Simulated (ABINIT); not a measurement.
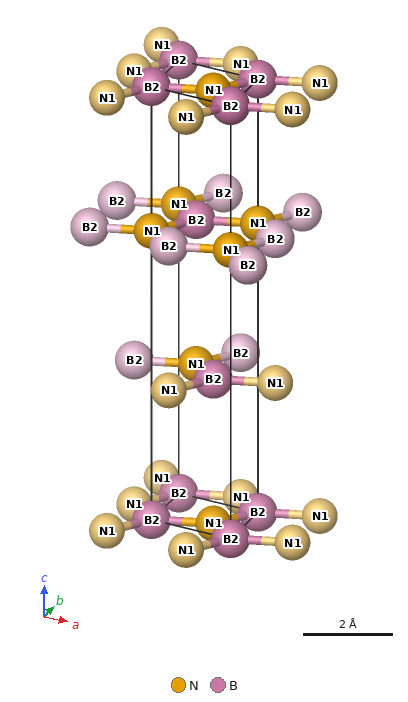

Fig. 1: The structure as given in the input (ball-and-stick view of the cell 3 times as large as that of the calculation, set on its symmetry axes, seen slightly off an axis; neighbours outside the cell are drawn fainter; atoms are numbered from 1 in the order of the input). An atom can appear more than once, as a periodic image. Near neighbours in the periodic cell (some may lie outside the picture): N has 3 B at 1.44 Å; B has 3 N at 1.44 Å.

## BN: dielectric calculation (part 1 of 2)

- system: BN (R3m, 2 atoms in the cell)
- method: Kohn-Sham DFT of a periodic cell, PBE, PseudoDojo NC SR PBE v0.4.1 standard, no spin polarisation (ABINIT 10.8.3)

The structure derives from a Materials Project entry.

The input:
```
# Datasets
ndtset 3

# Pseudopotentials
pp_dirpath "./"
pseudos "N.upf, B.upf"

# Structure
acell 6.9339716281 6.9339716281 6.9339716281
rprim
     0.3409701749     0.1968592223     0.9192310844
    -0.3409701749     0.1968592223     0.9192310844
     0.0000000000    -0.3937184445     0.9192310844
ntypat 2
znucl 7 5
natom 2
typat 1 2
xred
   0.6672382000   0.6672382000   0.6672382000
   0.0003288000   0.0003288000   0.0003288000

# Plane-wave basis
ecut 35.0

# k points
ngkpt 8 8 8
nshiftk 1
shiftk 0.0 0.0 0.0

# Exchange and correlation
ixc 11

# Bands and occupations
nband 4
occopt 1

# SCF cycle
nstep 80
diemac 6.0

# Output
prteig 0
prtebands 0
prtwf 0
prtden 0
prtpot 0

# Dataset 1: ground state
kptopt1 1
tolvrs1 1.0e-15
prtwf1 1

# Dataset 2: derivatives of the wave functions by k
iscf2 -3
rfelfd2 2
rfdir2 1 1 1
getwfk2 1
kptopt2 2
nqpt2 1
qpt2 0.0 0.0 0.0
tolwfr2 1.0e-18
prtwf2 1

# Dataset 3: response at q = 0 to electric field
rfelfd3 3
rfdir3 1 1 1
getwfk3 1
getddk3 2
kptopt3 2
nqpt3 1
qpt3 0.0 0.0 0.0
tolvrs3 1.0e-8
```

File mrgddb.in:
```
merged_DDB
BN
2
runo_DS1_DDB
runo_DS3_DDB
```

File anaddb.abi:
```
ddb_filepath "merged_DDB"
output_file "anaddb.abo"
outdata_prefix "ana"
asr 2
chneut 1
dipdip 1
dieflag 2
enunit 0
```

Launch command:
```bash
mpirun --bind-to none -np 4 abinit run.abi > log 2>&1
mrgddb < mrgddb.in > mrgddb.log 2>&1
anaddb anaddb.abi > anaddb.log 2>&1
```

What the program printed:
```
.Version 10.8.3 of ABINIT
 DATASET    1 : space group R3 m (#160); Bravais hR (rhombohedral)
================================================================================
 Values of the parameters that define the memory need for DATASET  1.
     intxc =       0    ionmov =       0      iscf =       7    lmnmax =       4
     lnmax =       4     mgfft =      40  mpssoang =       2    mqgrid =    3001
     natom =       2  nloc_mem =       1    nspden =       1   nspinor =       1
    nsppol =       1      nsym =       6    n1xccc =    2501    ntypat =       2
    occopt =       1   xclevel =       2
       mpw =        1235          nfft =       64000          nkpt =          65
================================================================================
================================================================================

 DATASET    2 : space group R3 m (#160); Bravais hR (rhombohedral)
================================================================================
 Values of the parameters that define the memory need for DATASET  2 (RF).
     intxc =       0      iscf =      -3    lmnmax =       4     lnmax =       4
     mgfft =      40  mpssoang =       2    mqgrid =    3001     natom =       2
  nloc_mem =       1    nspden =       1   nspinor =       1    nsppol =       1
      nsym =       6    n1xccc =    2501    ntypat =       2    occopt =       1
   xclevel =       2
      nfft =       64000          nkpt =         260
================================================================================
================================================================================

 DATASET    3 : space group R3 m (#160); Bravais hR (rhombohedral)
================================================================================
 Values of the parameters that define the memory need for DATASET  3 (RF).
     intxc =       0      iscf =       7    lmnmax =       4     lnmax =       4
     mgfft =      40  mpssoang =       2    mqgrid =    3001     natom =       2
  nloc_mem =       1    nspden =       1   nspinor =       1    nsppol =       1
      nsym =       6    n1xccc =    2501    ntypat =       2    occopt =       1
   xclevel =       2
      nfft =       64000          nkpt =         260
================================================================================
================================================================================

--------------------------------------------------------------------------------
------------- Echo of variables that govern the present computation ------------
--------------------------------------------------------------------------------
 -outvars: echo values of preprocessed input variables --------
            acell      6.9339716281E+00  6.9339716281E+00  6.9339716281E+00 Bohr
              amu      1.40067400E+01  1.08110000E+01
           diemac      6.00000000E+00
             ecut      3.50000000E+01 Hartree
           getddk1          0
           getddk2          0
           getddk3          2
           getwfk1          0
           getwfk2          1
           getwfk3          1
             iscf1          7
             iscf2         -3
             iscf3          7
                       outvar_i_n : Printing only first  50 k-points.
              ixc          11
           jdtset        1    2    3
                       outvar_i_n : Printing only first  50 k-points.
           kptopt1          1
           kptopt2          2
           kptopt3          2
         kptrlatt        8    0    0      0    8    0      0    0    8
          kptrlen      3.78284403E+01
            natom           2
            nband1          4
            nband2          4
            nband3          4
           ndtset           3
            ngfft          40      40      40
             nkpt1         65
             nkpt2        260
             nkpt3        260
             nqpt1          0
             nqpt2          1
             nqpt3          1
            nstep          80
             nsym           6
           ntypat           2
        optdriver1          0
        optdriver2          1
        optdriver3          1
           prtden           0
        prtebands           0
           prteig           0
            prtwf1          1
            prtwf2          1
            prtwf3          0
           rfelfd1          0
           rfelfd2          2
           rfelfd3          3
            rprim      3.4097017490E-01  1.9685922230E-01  9.1923108440E-01
                      -3.4097017490E-01  1.9685922230E-01  9.1923108440E-01
                       0.0000000000E+00 -3.9371844450E-01  9.1923108440E-01
          spgroup         160
           tolvrs1     1.00000000E-15
           tolvrs2     0.00000000E+00
           tolvrs3     1.00000000E-08
           tolwfr1     0.00000000E+00
           tolwfr2     1.00000000E-18
           tolwfr3     0.00000000E+00
            typat      1  2
                       outvars : Printing only first  50 k-points.
           xangst     -3.0151351211E-17  2.4482974825E-10  6.7516520357E+00
                      -6.8817105120E-21  1.2064666792E-13  3.3270624933E-03
            xcart     -5.6977796115E-17  4.6266117167E-10  1.2758773245E+01
                      -1.3004548146E-20  2.2798916038E-13  6.2872369162E-03
             xred      6.6723820000E-01  6.6723820000E-01  6.6723820000E-01
                       3.2880000000E-04  3.2880000000E-04  3.2880000000E-04
            znucl        7.00000    5.00000

================================================================================

 chkinp: Checking input parameters for consistency, jdtset=   1.

 chkinp: Checking input parameters for consistency, jdtset=   2.

 chkinp: Checking input parameters for consistency, jdtset=   3.

================================================================================
== DATASET  1 ==================================================================

--- !DatasetInfo
iteration_state: {dtset: 1, }
dimensions: {natom: 2, nkpt: 65, mband: 4, nsppol: 1, nspinor: 1, nspden: 1, mpw: 1235, }
cutoff_energies: {ecut:  35.0, pawecutdg:  -1.0, }
electrons: {nelect:   8.00000000E+00, charge:   0.00000000E+00, occopt:   1.00000000E+00, tsmear:   1.00000000E-02, }
meta: {optdriver: 0, ionmov: 0, optcell: 0, iscf: 7, paral_kgb: 0, }
...

 Exchange-correlation functional for the present dataset will be:
  GGA: Perdew-Burke-Ernzerhof functional - ixc=11
  J.P.Perdew, K.Burke, M.Ernzerhof, PRL 77, 3865 (1996)

 Real(R)+Recip(G) space primitive vectors, cartesian coordinates (Bohr,Bohr^-1):
 R(1)=  2.3642775  1.3650163  6.3739223  G(1)=  0.2114811  0.1220987  0.0522964
 R(2)= -2.3642775  1.3650163  6.3739223  G(2)= -0.2114811  0.1220987  0.0522964
 R(3)=  0.0000000 -2.7300325  6.3739223  G(3)=  0.0000000 -0.2441973  0.0522964
 Unit cell volume ucvol=  1.2342249E+02 bohr^3
 Angles (23,13,12)=  3.98719868E+01  3.98719868E+01  3.98719868E+01 degrees

 getcut: wavevector=  0.0000  0.0000  0.0000  ngfft=  40  40  40
         ecut(hartree)=     35.000   => boxcut(ratio)=   2.16722

--- Pseudopotential description ------------------------------------------------
- pspini: atom type   1  psp file is ./N.upf
   7.00000   5.00000  171031                  znucl, zion, pspdat
12 -101130 1 -1 1058                          pspcod,pspxc,lmax,lloc,mmax
     nproj     2     2

- pspini: atom type   2  psp file is ./B.upf
   5.00000   3.00000  171031                  znucl, zion, pspdat
12 -101130 1 -1 1534                          pspcod,pspxc,lmax,lloc,mmax
     nproj     2     2

   6.87857989E+01                                ecore*ucvol(ha*bohr**3)
--------------------------------------------------------------------------------

================================================================================

--- !BeginCycle
iteration_state: {dtset: 1, }
solver: {iscf: 7, nstep: 80, nline: 4, wfoptalg: 0, }
tolerances: {tolvrs: 1.00E-15, }
...

     iter   Etot(hartree)      deltaE(h)  residm     vres2
 ETOT  1  -13.331257176316    -1.333E+01 1.793E-01 6.435E+02
 ETOT  2  -13.375492390471    -4.424E-02 1.160E-03 1.911E+02
 ETOT  3  -13.404591643905    -2.910E-02 8.064E-04 2.135E+01
 ETOT  4  -13.407335623351    -2.744E-03 5.100E-05 1.695E-01
 ETOT  5  -13.407343120606    -7.497E-06 1.717E-06 5.863E-03
 ETOT  6  -13.407343475265    -3.547E-07 1.027E-08 4.383E-04
 ETOT  7  -13.407343536138    -6.087E-08 1.528E-09 2.783E-06
 ETOT  8  -13.407343536531    -3.928E-10 2.724E-11 1.422E-07
 ETOT  9  -13.407343536550    -1.917E-11 8.234E-13 1.213E-09
 ETOT 10  -13.407343536550     2.629E-13 2.619E-14 3.840E-11
 ETOT 11  -13.407343536550    -7.994E-14 2.362E-16 1.871E-12
 ETOT 12  -13.407343536550    -1.013E-13 2.659E-17 8.490E-15
 ETOT 13  -13.407343536550    -2.842E-14 3.537E-19 3.126E-16

 At SCF step   13       vres2   =  3.13E-16 < tolvrs=  1.00E-15 =>converged.

 Cartesian components of stress tensor (hartree/bohr^3)
  sigma(1 1)= -9.47433271E-05  sigma(3 2)= -1.60308709E-13
  sigma(2 2)= -9.47433272E-05  sigma(3 1)=  0.00000000E+00
  sigma(3 3)= -5.19639964E-05  sigma(2 1)=  0.00000000E+00

--- !ResultsGS
iteration_state: {dtset: 1, }
comment   : Summary of ground state results
lattice_vectors:
- [  2.3642775,   1.3650163,   6.3739223, ]
- [ -2.3642775,   1.3650163,   6.3739223, ]
- [  0.0000000,  -2.7300325,   6.3739223, ]
lattice_lengths: [   6.93397,    6.93397,    6.93397, ]
lattice_angles: [ 39.872,  39.872,  39.872, ] # degrees, (23, 13, 12)
lattice_volume:   1.2342249E+02
convergence: {deltae: -2.842E-14, res2:  3.126E-16, residm:  3.537E-19, diffor: null, }
etotal    :  -1.34073435E+01
entropy   :   0.00000000E+00
fermie    :   9.74577351E-02
cartesian_stress_tensor: # hartree/bohr^3
- [ -9.47433271E-05,   0.00000000E+00,   0.00000000E+00, ]
- [  0.00000000E+00,  -9.47433272E-05,  -1.60308709E-13, ]
- [  0.00000000E+00,  -1.60308709E-13,  -5.19639964E-05, ]
pressure_GPa:   2.3679E+00
xred      :
- [  6.6724E-01,   6.6724E-01,   6.6724E-01,  N]
- [  3.2880E-04,   3.2880E-04,   3.2880E-04,  B]
cartesian_forces: # hartree/bohr
- [  6.93207919E-21,   8.67588918E-21,  -6.87323349E-05, ]
- [ -6.93207919E-21,  -8.67588918E-21,   6.87323349E-05, ]
force_length_stats: {min:   6.87323349E-05, max:   6.87323349E-05, mean:   6.87323349E-05, }
...

 Integrated electronic density in atomic spheres:
 ------------------------------------------------
 Atom  Sphere_radius  Integrated_density
    1        2.00000          5.76650951
    2        2.00000          3.51172283
================================================================================

 ----iterations are completed or convergence reached----

 Mean square residual over all n,k,spin=   19.042E-21; max=  35.367E-20
 reduced coordinates (array xred) for    2 atoms
       0.667238200000      0.667238200000      0.667238200000
       0.000328800000      0.000328800000      0.000328800000
 rms dE/dt=  4.3809E-04; max dE/dt=  4.3868E-04; dE/dt below (all hartree)
    1       0.000438679982      0.000438679982      0.000438679982
    2      -0.000437509137     -0.000437509137     -0.000437509137

 cartesian coordinates (angstrom) at end:
    1     -0.00000000000000     0.00000000024483     6.75165203569934
    2     -0.00000000000000     0.00000000000012     0.00332706249333

 cartesian forces (hartree/bohr) at end:
    1      0.00000000000000     0.00000000000000    -0.00006873233493
    2     -0.00000000000000    -0.00000000000000     0.00006873233493
 frms,max,avg= 3.9682632E-05 6.8732335E-05   0.000E+00  0.000E+00 -9.185E-08 h/b

 cartesian forces (eV/Angstrom) at end:
    1      0.00000000000000     0.00000000000000    -0.00353435876686
    2     -0.00000000000000    -0.00000000000000     0.00353435876686
 frms,max,avg= 2.0405630E-03 3.5343588E-03   0.000E+00  0.000E+00 -4.723E-06 e/A
 length scales=  6.933971628100  6.933971628100  6.933971628100 bohr
              =  3.669299764149  3.669299764149  3.669299764149 angstroms
 Fermi (or HOMO) energy (hartree) =   0.09746   Average Vxc (hartree)=  -0.36870
 Eigenvalues (hartree) for nkpt=  65  k points:
 kpt#   1, nband=  4, wtk=  0.00195, kpt=  0.0000  0.0000  0.0000 (reduced coord)
  -0.55487   -0.05580    0.05006    0.05006
 prteigrs : prtvol=0 or 1, do not print more k-points.

--- !EnergyTerms
iteration_state     : {dtset: 1, }
comment             : Components of total free energy in Hartree
kinetic             :  9.36843744184808E+00
hartree             :  4.22102837830747E+00
xc                  : -4.33737462504453E+00
Ewald energy        : -9.01038243734819E+00
psp_core            :  5.57319828795804E-01
local_psp           : -1.31365601447690E+01
non_local_psp       : -1.06981197833972E+00
total_energy        : -1.34073435365501E+01
total_energy_eV     : -3.64832403505622E+02
band_energy         : -1.30683099113563E+00
...

 Cartesian components of stress tensor (hartree/bohr^3)
  sigma(1 1)= -9.47433271E-05  sigma(3 2)= -1.60308709E-13
  sigma(2 2)= -9.47433272E-05  sigma(3 1)=  0.00000000E+00
  sigma(3 3)= -5.19639964E-05  sigma(2 1)=  0.00000000E+00

-Cartesian components of stress tensor (GPa)         [Pressure=  2.3679E+00 GPa]
- sigma(1 1)= -2.78744492E+00  sigma(3 2)= -4.71644506E-09
- sigma(2 2)= -2.78744492E+00  sigma(3 1)=  0.00000000E+00
- sigma(3 3)= -1.52883356E+00  sigma(2 1)=  0.00000000E+00

================================================================================
== DATASET  2 ==================================================================

--- !DatasetInfo
iteration_state: {dtset: 2, }
dimensions: {natom: 2, nkpt: 260, mband: 4, nsppol: 1, nspinor: 1, nspden: 1, mpw: 1246, }
cutoff_energies: {ecut:  35.0, pawecutdg:  -1.0, }
electrons: {nelect:   8.00000000E+00, charge:   0.00000000E+00, occopt:   1.00000000E+00, tsmear:   1.00000000E-02, }
meta: {optdriver: 1, rfelfd: 2, }
...

 mkfilename : getwfk/=0, take file _WFK from output of DATASET   1.

 Exchange-correlation functional for the present dataset will be:
  GGA: Perdew-Burke-Ernzerhof functional - ixc=11
  J.P.Perdew, K.Burke, M.Ernzerhof, PRL 77, 3865 (1996)

 Real(R)+Recip(G) space primitive vectors, cartesian coordinates (Bohr,Bohr^-1):
 R(1)=  2.3642775  1.3650163  6.3739223  G(1)=  0.2114811  0.1220987  0.0522964
 R(2)= -2.3642775  1.3650163  6.3739223  G(2)= -0.2114811  0.1220987  0.0522964
 R(3)=  0.0000000 -2.7300325  6.3739223  G(3)=  0.0000000 -0.2441973  0.0522964
 Unit cell volume ucvol=  1.2342249E+02 bohr^3
 Angles (23,13,12)=  3.98719868E+01  3.98719868E+01  3.98719868E+01 degrees
 setup1 : take into account q-point for computing boxcut.
```

Cost: the ABINIT run behind this (2 atoms in its input) took 58 s of wall time on 4 MPI ranks of Arm Neoverse V2. The host was shared with other jobs, which can slow a run.
